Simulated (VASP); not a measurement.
# Band structure of Ti₂PTe₂, by element

Ti₂PTe₂ in the trigonal space group R3̄m, a = 3.651 Å and c = 29.701 Å. Computed with r²SCAN in VASP (8 × 8 × 8 k-points). The size of the dots shows how much of each state lies on each element, as shares of the weight projected on atoms.

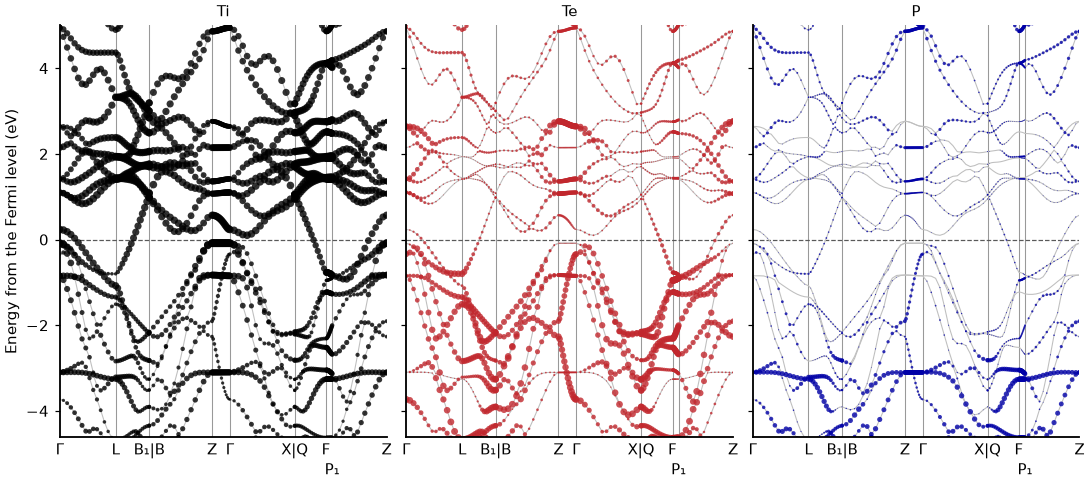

Within 0.3 eV of the Fermi level the states on these lines have 89 % of their weight on Ti, 10 % on Te and 1 % on P. The run leaves out spin–orbit coupling, which for Te splits and shifts bands noticeably.

Run time: 3.3 min on 4 MPI ranks of Intel Xeon 6975P-C (Granite Rapids), shared host (VASP, SCF and bands, r2SCAN, Ti2Te2P, 5 atoms, k-mesh 8×8×8, cutoff 400 eV).
